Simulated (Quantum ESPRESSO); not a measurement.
# Tuning a hybrid functional on ZrO2 (Cubic zirconia)

Aim: the gap of ZrO2 (Cubic zirconia) for a series of mixing parameters, and the slope.

Method: DFT PBE, scalar-relativistic, plane waves, PseudoDojo norm-conserving pseudopotentials, table sr-pbe-0.4.1-standard, in the first sound run; inputs show where later runs differ, in Quantum ESPRESSO 7.5.

The database entry behind the starting cell differs from later determinations by our own check (about 0.5 % short), so it need not match the best structure at ambient conditions.

## Step 1: The starting structure

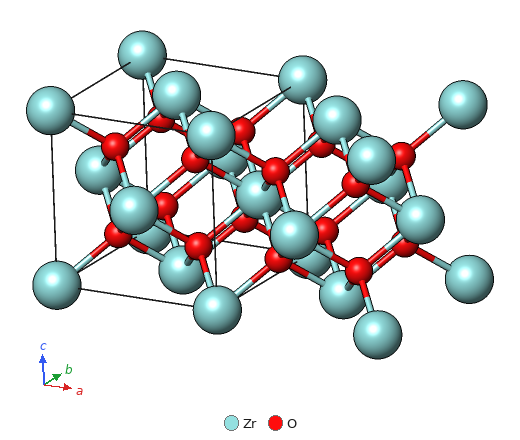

Start, viewed slightly off an axis; zirconium light teal, oxygen red. 2×1×1 cells are drawn. This picture shows the conventional cell, with its axes. Some periodic images of atoms are drawn too.

## Step 2: Ground state

The semilocal ground state, on a finer mesh, as the point of departure.

scf.in reads:

```
&CONTROL
  calculation = 'scf'
  prefix      = 'x'
  outdir      = './tmp'
  pseudo_dir  = './pseudo'
  tprnfor     = .true.
  tstress     = .true.
/
&SYSTEM
  ibrav       = 0
  nat         = 3
  ntyp        = 2
  ecutwfc     = 84.0
  occupations = 'fixed'
  nbnd        = 14
/
&ELECTRONS
  conv_thr         = 1.0d-12
  mixing_beta      = 0.7
  electron_maxstep = 100
/
ATOMIC_SPECIES
 Zr     91.2240  Zr.upf
 O      15.9990  O.upf
CELL_PARAMETERS angstrom
     0.000000000    2.535000000    2.535000000
     2.535000000    0.000000000    2.535000000
     2.535000000    2.535000000    0.000000000
ATOMIC_POSITIONS crystal
 Zr     0.000000000   0.000000000   0.000000000
 O      0.250000000   0.250000000   0.250000000
 O      0.750000000   0.750000000   0.750000000
K_POINTS automatic
 8 8 8 0 0 0
```

On the command line:

```bash
OMP_NUM_THREADS=1 mpirun -n 4 pw.x -nk 4 -in scf.in > scf.out
```

What it wrote:

```text
Program PWSCF v.7.5

     This program is part of the open-source Quantum ESPRESSO suite
     for quantum simulation of materials; please cite
         "P. Giannozzi et al., J. Phys.:Condens. Matter 21 395502 (2009);
         "P. Giannozzi et al., J. Phys.:Condens. Matter 29 465901 (2017);
         "P. Giannozzi et al., J. Chem. Phys. 152 154105 (2020);
     in publications or presentations arising from this work. More details at

     Message from routine setup:
     using ibrav=0 with symmetry is DISCOURAGED, use correct ibrav instead

     G-vector sticks info
     --------------------
     sticks:   dense  smooth     PW     G-vecs:    dense   smooth      PW
     Sum        1069    1069    313                22995    22995    3719

     Using Slab Decomposition

     bravais-lattice index     =            0
     lattice parameter (alat)  =       6.7747  a.u.
     unit-cell volume          =     219.8672 (a.u.)^3
     number of atoms/cell      =            3
     number of atomic types    =            2
     number of electrons       =        24.00
     number of Kohn-Sham states=           14
     kinetic-energy cutoff     =      84.0000  Ry
     charge density cutoff     =     336.0000  Ry
     scf convergence threshold =      1.0E-12
     mixing beta               =       0.7000
     number of iterations used =            8  plain     mixing
     Exchange-correlation= PBE
                           (   1   4   3   4   0   0   0)

     celldm(1)=   6.774727  celldm(2)=   0.000000  celldm(3)=   0.000000
     celldm(4)=   0.000000  celldm(5)=   0.000000  celldm(6)=   0.000000

     crystal axes: (cart. coord. in units of alat)
               a(1) = (   0.000000   0.707107   0.707107 )
               a(2) = (   0.707107   0.000000   0.707107 )
               a(3) = (   0.707107   0.707107   0.000000 )

     reciprocal axes: (cart. coord. in units 2 pi/alat)
               b(1) = ( -0.707107  0.707107  0.707107 )
               b(2) = (  0.707107 -0.707107  0.707107 )
               b(3) = (  0.707107  0.707107 -0.707107 )

     PseudoPot. # 1 for Zr read from file:
     ./pseudo/Zr.upf
     Pseudo is Norm-conserving + core correction, Zval = 12.0
     Using radial grid of 1622 points,  6 beta functions with:
                l(1) =   0
                l(2) =   0
                l(3) =   1
                l(4) =   1
                l(5) =   2
                l(6) =   2

     PseudoPot. # 2 for O  read from file:
     ./pseudo/O.upf
     Pseudo is Norm-conserving + core correction, Zval =  6.0
     Using radial grid of  936 points,  5 beta functions with:
                l(1) =   0
                l(2) =   0
                l(3) =   1
                l(4) =   1
                l(5) =   2

     atomic species   valence    mass     pseudopotential
     Zr               12.00    91.22400     Zr( 1.00)
     O                 6.00    15.99900     O ( 1.00)

     48 Sym. Ops., with inversion, found

   Cartesian axes

     site n.     atom                  positions (alat units)
         1        Zr     tau(   1) = (   0.0000000   0.0000000   0.0000000  )
         2        O      tau(   2) = (   0.3535534   0.3535534   0.3535534  )
         3        O      tau(   3) = (   1.0606602   1.0606602   1.0606602  )

     number of k points=    29
                       cart. coord. in units 2pi/alat
        k(    1) = (   0.0000000   0.0000000   0.0000000), wk =   0.0039062
        k(    2) = (   0.0883883   0.0883883  -0.0883883), wk =   0.0312500
        k(    3) = (   0.1767767   0.1767767  -0.1767767), wk =   0.0312500
        k(    4) = (   0.2651650   0.2651650  -0.2651650), wk =   0.0312500
        k(    5) = (  -0.3535534  -0.3535534   0.3535534), wk =   0.0156250
        k(    6) = (   0.1767767   0.0000000   0.0000000), wk =   0.0234375
        k(    7) = (   0.2651650   0.0883883  -0.0883883), wk =   0.0937500
        k(    8) = (   0.3535534   0.1767767  -0.1767767), wk =   0.0937500
        k(    9) = (  -0.2651650  -0.4419417   0.4419417), wk =   0.0937500
        k(   10) = (  -0.1767767  -0.3535534   0.3535534), wk =   0.0937500
        k(   11) = (  -0.0883883  -0.2651650   0.2651650), wk =   0.0937500
        k(   12) = (   0.0000000  -0.1767767   0.1767767), wk =   0.0468750
        k(   13) = (   0.3535534   0.0000000   0.0000000), wk =   0.0234375
        k(   14) = (   0.4419417   0.0883883  -0.0883883), wk =   0.0937500
        k(   15) = (  -0.1767767  -0.5303301   0.5303301), wk =   0.0937500
        k(   16) = (  -0.0883883  -0.4419417   0.4419417), wk =   0.0937500
[...]
k(   22) = (   0.3535534   0.1767767   0.0000000), wk =   0.0937500
        k(   23) = (  -0.2651650  -0.4419417   0.6187184), wk =   0.1875000
        k(   24) = (  -0.1767767  -0.3535534   0.5303301), wk =   0.0937500
        k(   25) = (  -0.1767767  -0.5303301   0.7071068), wk =   0.0937500
        k(   26) = (  -0.0883883  -0.4419417   0.6187184), wk =   0.1875000
        k(   27) = (   0.0000000  -0.3535534   0.5303301), wk =   0.0937500
        k(   28) = (  -0.7071068   0.1767767  -0.0000000), wk =   0.0468750
        k(   29) = (  -0.7071068   0.3535534   0.0000000), wk =   0.0234375

     Dense  grid:    22995 G-vectors     FFT dimensions: (  40,  40,  40)

     Initial potential from superposition of free atoms

     starting charge      23.9976, renormalised to      24.0000
     Starting wfcs are   18 randomized atomic wfcs

     per-process dynamical memory:    24.1 Mb

     Self-consistent Calculation

     iteration #  1     ecut=    84.00 Ry     beta= 0.70
     Davidson diagonalization with overlap
     ethr =  1.00E-02,  avg # of iterations =  2.0

     total energy              =    -167.26558126 Ry
     estimated scf accuracy    <       1.12565138 Ry

     iteration #  2     ecut=    84.00 Ry     beta= 0.70
     Davidson diagonalization with overlap
     ethr =  4.69E-03,  avg # of iterations =  4.2

     total energy              =    -167.31002809 Ry
     estimated scf accuracy    <       2.33217274 Ry

     iteration #  3     ecut=    84.00 Ry     beta= 0.70
     Davidson diagonalization with overlap
     ethr =  4.69E-03,  avg # of iterations =  3.0

     total energy              =    -167.80587240 Ry
     estimated scf accuracy    <       0.01003409 Ry

     iteration #  4     ecut=    84.00 Ry     beta= 0.70
     Davidson diagonalization with overlap
     ethr =  4.18E-05,  avg # of iterations =  4.7

     total energy              =    -167.80832332 Ry
     estimated scf accuracy    <       0.01753426 Ry

     iteration #  5     ecut=    84.00 Ry     beta= 0.70
     Davidson diagonalization with overlap
[...]
Davidson diagonalization with overlap
     ethr =  4.75E-09,  avg # of iterations =  2.0

     total energy              =    -167.81254151 Ry
     estimated scf accuracy    <       0.00000017 Ry

     iteration # 11     ecut=    84.00 Ry     beta= 0.70
     Davidson diagonalization with overlap
     ethr =  7.02E-10,  avg # of iterations =  3.5

     total energy              =    -167.81254154 Ry
     estimated scf accuracy    <       0.00000002 Ry

     iteration # 12     ecut=    84.00 Ry     beta= 0.70
     Davidson diagonalization with overlap
     ethr =  9.83E-11,  avg # of iterations =  3.4

     total energy              =    -167.81254154 Ry
     estimated scf accuracy    <          3.0E-09 Ry

     iteration # 13     ecut=    84.00 Ry     beta= 0.70
     Davidson diagonalization with overlap
     ethr =  1.26E-11,  avg # of iterations =  4.3

     total energy              =    -167.81254154 Ry
     estimated scf accuracy    <          3.7E-10 Ry

     iteration # 14     ecut=    84.00 Ry     beta= 0.70
     Davidson diagonalization with overlap
     ethr =  1.56E-12,  avg # of iterations =  2.1

     total energy              =    -167.81254154 Ry
     estimated scf accuracy    <          7.9E-11 Ry

     iteration # 15     ecut=    84.00 Ry     beta= 0.70
     Davidson diagonalization with overlap
     ethr =  3.30E-13,  avg # of iterations =  4.2

     total energy              =    -167.81254154 Ry
     estimated scf accuracy    <          2.4E-11 Ry

     iteration # 16     ecut=    84.00 Ry     beta= 0.70
     Davidson diagonalization with overlap
     ethr =  1.00E-13,  avg # of iterations =  2.4

     End of self-consistent calculation

          k = 0.0000 0.0000 0.0000 (  2837 PWs)   bands (ev):

   -35.6190 -13.4421 -13.4421 -13.4421  -5.7745  -3.1605   7.1272   7.1272
     7.1272  11.8794  11.8794  11.8794  15.8136  15.8136

          k = 0.0884 0.0884-0.0884 (  2824 PWs)   bands (ev):

   -35.6117 -13.5592 -13.4530 -13.4530  -5.5506  -3.3219   7.2796   7.2796
     7.5554  11.5134  11.5977  11.5977  16.1032  16.1032

          k = 0.1768 0.1768-0.1768 (  2860 PWs)   bands (ev):

   -35.5942 -13.8221 -13.4790 -13.4790  -5.0720  -3.6069   7.6529   7.6529
     8.5613  10.7805  11.1053  11.1053  16.5203  16.5203

          k = 0.2652 0.2652-0.2652 (  2869 PWs)   bands (ev):

   -35.5767 -14.0624 -13.5048 -13.5048  -4.8093  -3.6196   8.0150   8.0150
     9.5122  10.1688  10.8198  10.8198  16.5627  16.5627

          k =-0.3536-0.3536 0.3536 (  2884 PWs)   bands (ev):

   -35.5694 -14.1565 -13.5154 -13.5154  -4.8020  -3.5066   8.1509   8.1509
     9.8770   9.9333  10.7681  10.7681  16.4657  16.4657

          k = 0.1768 0.0000 0.0000 (  2826 PWs)   bands (ev):

   -35.6093 -13.5725 -13.4692 -13.4692  -5.4696  -3.3803   7.3159   7.3159
     7.7528  10.6771  11.9147  11.9147  15.9881  16.2967

          k = 0.2652 0.0884-0.0884 (  2853 PWs)   bands (ev):

   -35.5953 -13.7670 -13.5000 -13.4990  -5.0485  -3.6441   7.6118   7.6286
     8.6321   9.7913  11.6341  11.6997  16.3038  16.6439

          k = 0.3536 0.1768-0.1768 (  2853 PWs)   bands (ev):

   -35.5777 -13.9906 -13.5490 -13.5248  -4.6777  -3.7643   7.9469   7.9967
     9.3229   9.7047  11.1508  11.2755  16.5111  16.7575

          k =-0.2652-0.4419 0.4419 (  2869 PWs)   bands (ev):

   -35.5670 -14.1144 -13.5924 -13.5316  -4.6414  -3.6173   7.9823   8.2975
     9.3066  10.3384  10.7871  11.0462  16.5697  16.5932

          k =-0.1768-0.3536 0.3536 (  2858 PWs)   bands (ev):

   -35.5694 -14.0818 -13.6028 -13.5156  -4.6370  -3.6638   7.8731   8.3805
     9.5069  10.1775  10.3360  11.3742  16.3835  16.8196

          k =-0.0884-0.2652 0.2652 (  2861 PWs)   bands (ev):

   -35.5836 -13.9116 -13.5701 -13.4860  -4.7766  -3.7531   7.6724   8.0575
     9.3102  10.0118  10.3721  11.7496  16.3486  16.9076

          k = 0.0000-0.1768 0.1768 (  2850 PWs)   bands (ev):

   -35.6011 -13.6956 -13.5063 -13.4600  -5.2283  -3.5328   7.4263   7.5651
     8.2256  10.7523  10.9244  11.9450  16.1945  16.5811

          k = 0.3536 0.0000 0.0000 (  2858 PWs)   bands (ev):

   -35.5860 -13.8592 -13.5341 -13.5341  -4.7236  -3.8500   7.8666   7.8666
     8.6505   9.3652  11.8388  11.8388  16.4475  16.6611

          k = 0.4419 0.0884-0.0884 (  2861 PWs)   bands (ev):

   -35.5719 -14.0042 -13.5976 -13.5636  -4.3241  -4.0275   7.7817   8.2676
     8.4140  10.4135  11.4976  11.5020  16.6785  16.7070

          k =-0.1768-0.5303 0.5303 (  2864 PWs)   bands (ev):

   -35.5612 -14.0654 -13.7101 -13.5704  -4.3090  -3.8368   7.5075   8.6699
     8.7193  10.8324  11.1973  11.2580  16.6344  16.8922

          k =-0.0884-0.4419 0.4419 (  2861 PWs)   bands (ev):

   -35.5602 -14.0144 -13.8024 -13.5507  -4.3047  -3.8130   7.5897   8.8115
     9.0061   9.9857  11.1725  11.5437  16.4185  17.1119

          k = 0.0000-0.3536 0.3536 (  2854 PWs)   bands (ev):

[...]
k = 0.5303-0.0000 0.0000 (  2854 PWs)   bands (ev):

[...]
k =-0.0884-0.6187 0.6187 (  2859 PWs)   bands (ev):

[...]
k = 0.0000-0.5303 0.5303 (  2870 PWs)   bands (ev):

[...]
k =-0.7071 0.0000 0.0000 (  2874 PWs)   bands (ev):

[...]
k = 0.3536 0.1768 0.0000 (  2861 PWs)   bands (ev):

   -35.5812 -13.9039 -13.5948 -13.5131  -4.6276  -3.8678   7.7395   8.1258
[...]
k =-0.2652-0.4419 0.6187 (  2854 PWs)   bands (ev):

   -35.5670 -14.0173 -13.6906 -13.5426  -4.3733  -3.8804   7.7838   8.4691
[...]
k =-0.1768-0.3536 0.5303 (  2848 PWs)   bands (ev):

   -35.5612 -14.0597 -13.7307 -13.5571  -4.3912  -3.7489   7.7938   8.3920
[...]
k =-0.1768-0.5303 0.7071 (  2856 PWs)   bands (ev):

   -35.5612 -14.0712 -13.6820 -13.5911  -4.1662  -3.9853   7.3160   8.4461
     8.9129  10.8755  11.3537  11.4254  16.6279  16.9378

          k =-0.0884-0.4419 0.6187 (  2862 PWs)   bands (ev):

   -35.5554 -14.0312 -13.8149 -13.6022  -4.1595  -3.8615   7.3407   8.2899
     9.4471  10.3227  11.1890  11.9169  16.6978  17.0713

          k = 0.0000-0.3536 0.5303 (  2864 PWs)   bands (ev):

   -35.5578 -13.9566 -13.8760 -13.5787  -4.1056  -3.9615   7.6511   8.1872
     9.5011   9.9304  11.3489  11.6648  16.5641  17.1255

          k =-0.7071 0.1768-0.0000 (  2862 PWs)   bands (ev):

   -35.5530 -14.1331 -13.7177 -13.6267  -4.2811  -3.7007   6.7809   8.7437
     9.4722  10.6214  10.9486  12.3168  16.5317  17.2067

          k =-0.7071 0.3536 0.0000 (  2872 PWs)   bands (ev):

   -35.5529 -13.9320 -13.9320 -13.6288  -3.9822  -3.9822   7.6379   7.7261
    10.0218  10.0218  11.0203  12.2106  16.9131  17.0652

     highest occupied, lowest unoccupied level (ev):    12.4144   15.8136

!    total energy              =    -167.81254154 Ry
     estimated scf accuracy    <          4.5E-13 Ry

     The total energy is the sum of the following terms:
     one-electron contribution =     -21.92702062 Ry
     hartree contribution      =      26.75819494 Ry
     xc contribution           =     -36.98349797 Ry
     ewald contribution        =    -135.66021788 Ry

     convergence has been achieved in  16 iterations

     Forces acting on atoms (cartesian axes, Ry/au):

     atom    1 type  1   force =    -0.00000000   -0.00000000   -0.00000000
     atom    2 type  2   force =     0.00000000    0.00000000    0.00000000
     atom    3 type  2   force =    -0.00000000    0.00000000   -0.00000000

     Total force =     0.000000     Total SCF correction =     0.000000

     Computing stress (Cartesian axis) and pressure

          total   stress  (Ry/bohr**3)                   (kbar)     P=       62.91
   0.00042764   0.00000000   0.00000000           62.91        0.00        0.00
  -0.00000000   0.00042764  -0.00000000           -0.00       62.91       -0.00
   0.00000000  -0.00000000   0.00042764            0.00       -0.00       62.91

     Writing all to output data dir ./tmp/x.save/ :
     XML data file, charge density, pseudopotentials, collected wavefunctions

   JOB DONE.
```

Run time: 8.3 s. Hardware: 4 MPI ranks of Arm Neoverse V2, shared host; peak memory 0.08 GiB.

Numbers from this step:

* free energy: -2283.2059 eV
* energy per atom: -761.0686 eV
* volume per atom: 10.86 Å³
* pressure: 6.291 GPa
* gap on the ground-state mesh: 3.399 eV

At this level the gap is 3.40 eV on the k-mesh of the self-consistent run, which can miss the band edges.

(Part 1 of 3 ends here.)

[Launcher and loader lines and one remark on files are left out of these logs.]

[Logs are printed without paths, hosts, clocks, repeated set-up lines and the standing remarks that a program may print on its own settings, such as how far it seeks lower states.]

[Hosts, paths, dates, database ids (printed as entryN), source tags and the programs' standing remarks are cut or masked in the printed files.]
